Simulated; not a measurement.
System: CrPbO3, space group Pm-3m.

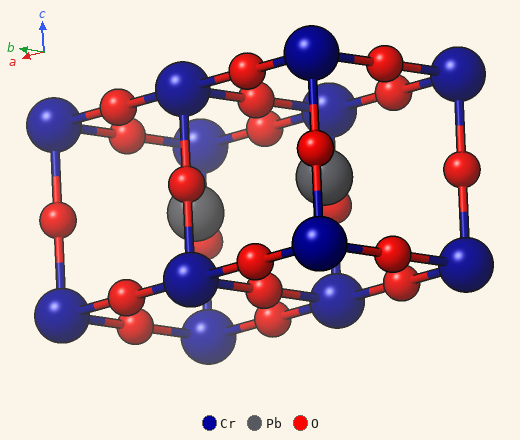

The structure (chromium blue, lead dark grey, oxygen red). 2×1×1 cells are drawn. Some periodic images of atoms are drawn too.

```
Cr Pb O
1.0
     4.05131    0.00000    0.00000
     0.00000    4.05131    0.00000
     0.00000    0.00000    4.05131
Cr Pb O
1 1 3
Direct
  0.00000 0.00000 0.00000
  0.50000 0.50000 0.50000
  0.00000 0.00000 0.50000
  0.00000 0.50000 0.00000
  0.50000 0.00000 0.00000
```

Level of theory: PBEsol with U = 3.5 eV on Cr d; plane-wave spin-polarised DFT, collinear, PAW, exchange couplings from one run's states; PAW set soft_1. Settings: cutoff 420 eV, 8×8×8 k-mesh, Fermi-Dirac occupations, smearing width 0.05 eV, search for lower states off, 8×8×8 mesh for the sums, bands up to c46, strain 0.01, strain kind isotropic, PAW set soft 1, starting moments 2.2 0 0 0 0 μB. The run is spin-polarised. Functional: PBEsol with U = 3.5 eV on Cr d. Couplings at constrained moments. The cell is a database entry; whether it is the phase that this substance takes at low temperature was not checked, so the results belong to this structure alone. The program's own search for lower states was off in the run that this rests on. This state has no gap, for one spin at least.

Adiabatic magnons with no anisotropy gap and no damping.

**Question.** Give the magnon branches at this level of theory.

Without anisotropy a common turn of all spins costs nothing, so the lowest branch starts at zero at Γ. It rises as q², as in a ferromagnet. On this path the spectrum ends at 144 meV (at X). No branch goes negative on this path.

The magnon branches at the labelled points (meV):

```
point  branch 1
    Γ       0.0
    X     143.9
    M     128.7
    Γ       0.0
    R     133.2
    X     143.9
    R     133.2
```

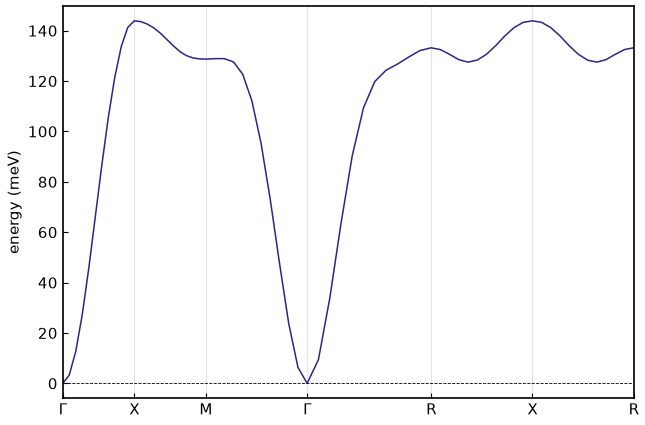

Magnon branches along the path.

Run time: 37 s on 4 threads of Intel Xeon Platinum 8375C at 2.90GHz (Ice Lake), shared host (SCF, exchange couplings and bands, PBEsol+U, spin-polarised, CrPbO3, 5 atoms, k-mesh 8×8×8, cutoff 420 eV).

[Logs and program files are shortened in this print: banners, set-up blocks, solver, clock and traceback lines can be left out without a mark of their own.]

[Logs are printed without paths, hosts, clocks, repeated set-up lines and the standing remarks that a program may print on its own settings, such as how far it seeks lower states.]

[Hosts, paths, dates, database ids (printed as entryN), source tags and the programs' standing remarks are cut or masked in the printed files.]

[Where a cell is said to come from a database of computed structures, the database is the Materials Project.]
